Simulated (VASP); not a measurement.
# Atoms in SnTe

SnTe in the cubic space group Fm3̄m; a = 6.201 Å. The picture shows the structure after relaxing cell and atoms with PBEsol with D3(BJ) dispersion in VASP.

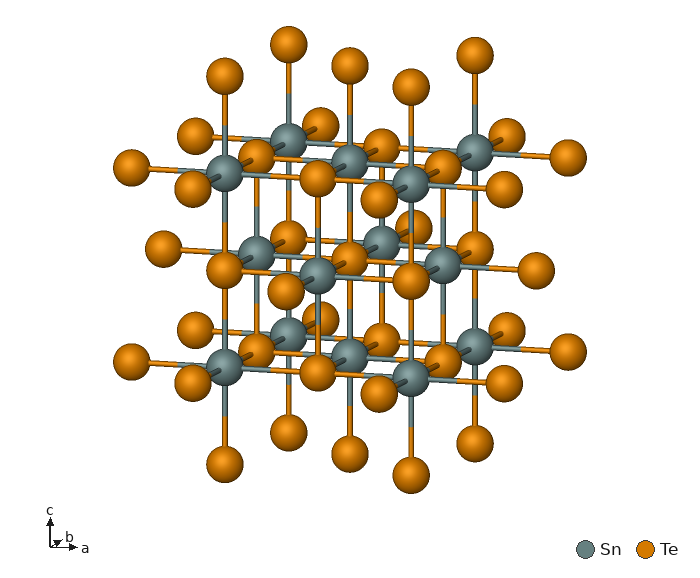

Atoms beyond the cell are drawn where they complete the neighbours of those inside.

Each Sn has six Te neighbours, 3.10 Å away, at the corners of a regular octahedron. The SnTe₆ octahedra share edges and corners with one another. Each Te is bound to six Sn. The bonds link all atoms into one three-dimensional net.

The conventional cell holds 4 formula units in 238.4 Å³, which makes a density of 6.86 g/cm³.

Measured cost: 7.4 s on 4 MPI ranks of AMD EPYC 7R43 (Zen 3), shared host (VASP, cell relaxation, PBEsol+D3(BJ), SnTe, 2 atoms, k-mesh 6×6×6, cutoff 450 eV).
